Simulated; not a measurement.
## Single-point calculation of W$_{3}$O (part 1 of 3)

W$_{3}$O (slab, 4 atoms in the cell), computed with DFT LDA, scalar-relativistic, plane waves, PAW, PAW set soft_1, spin-polarised.

The structure derives from an entry of the Crystallography Open Database. Figures and captions count atoms from 1; the log counts them from 0 in places.

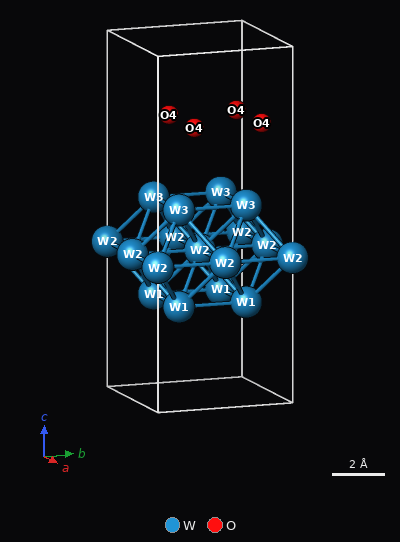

**Figure 1.** The structure as given in the input (ball-and-stick view of the 2 × 2 repeat of the cell, with the vacuum cut short, seen slightly off an axis; atoms are numbered from 1 in the order of the input). An atom can appear more than once, as a periodic image.

Input file
```yaml
crystal:
  lattice:
    - [2.809305238, 0.0, 0.0]
    - [0.0, 2.809305238, 0.0]
    - [0.0, 0.0, 20.8572597453]
  atoms:
    - { symbol: W, position: [0.5, 0.5, 0.1917797471] }
    - { symbol: W, position: [0.0, 0.0, 0.284244787] }
    - { symbol: W, position: [0.5, 0.5, 0.3767158218] }
    - { symbol: O, position: [0.6666666667, 0.6666666667, 0.5363724613], spin: 2.0 }
basis:
  ecutwfc: 420
kpoints:
  mp_grid: { grid: [9, 9, 1] }
hamiltonian:
  xc: lda
  pseudopotentials: { kind: paw, paw: { folder: soft_1 } }
scf:
  occupations: { method: gaussian, width: 0.1 }
output:
  forces: true
  eigenvalues: true
  populations: true
magnetization:
  spin_polarized: true
efield:
  axis: 3
  dipole_correction: true
  ramp_width: 0.04
```

Machine: 1 thread of Intel Xeon (Sapphire Rapids), 32 GiB of memory available, shared host.

Run as:
```bash
dft run input.yaml --threads 1 --pin off --max-ram 3072MiB --backend cpu --events-out ev --progress --plain --runs-dir out
```

What the program printed
```
Warning: [file] the record states the generating functional pbe (its physics header spells it `PBE`), which answers neither for hamiltonian.xc's functional nor for the lda family's — results may be inconsistent (PPs are generated against a specific XC)
Warning: [file] the record states the generating functional pbe (its physics header spells it `PBE`), which answers neither for hamiltonian.xc's functional nor for the lda family's — results may be inconsistent (PPs are generated against a specific XC)
Engine: dft, x86_64-unknown-linux-gnu
Pseudopotentials: kind: paw
Pseudopotential: W, paw, valence charge 14, recommended cutoff 420 eV (normal), [file]
Pseudopotential: O, paw, valence charge 6, recommended cutoff 420 eV (normal), [file]
Functional definition: SPW92
  exchange = slater_x
  correlation = pw_c
Crystal: 4 atoms, lattice volume = 164.610 Å³
Basis set: ecut = 420 eV, 3249 PW (Γ)
Bands: 30, of which v1, the nominal top of the filled ones, is band 24 counted from 1 (23 counted from 0)
Symmetry: 2 space group operations
k-points: 25 of 81 (time reversal used)
Non-local potential: W, projectors of the file, l = 0: 3, l = 1: 2, l = 2: 2, l = 3: 1
Non-local potential: O, projectors of the file, l = 0: 2, l = 1: 2, l = 2: 1
PAW form: soft (Blöchl's): semilocal exchange-correlation on the pseudo side does not see the compensation charge
PAW frozen core: W, regenerated for the run's functional, and the local potential with it (the file was generated under x = pbe(κ = 0.804, μ = 0.2195149727645171), c = pbe(β = 0.06672455060314922))
PAW frozen core: O, regenerated for the run's functional, and the local potential with it (the file was generated under x = pbe(κ = 0.804, μ = 0.2195149727645171), c = pbe(β = 0.06672455060314922))
PAW one-centre angular grid: W, 590 points (default); XC on 64 Gauss nodes
PAW one-centre angular grid: O, 110 points (default); XC on 64 Gauss nodes
Initial density: superposition of atomic densities (neutral atoms: chi_scale 0, normalization atom)
Starting moments: Σ|m| = 2 μB on 1 of 4 sites
Initial wavefunctions: pseudopotential atomic-orbital guess
Functional: x = slater, c = lda
```

The LDA single point behind this (4 atoms in its input) took 67 s of wall time on one thread of Intel Xeon Platinum 8488C (Sapphire Rapids). The machine was shared, so the time is rough. The program was a development build.
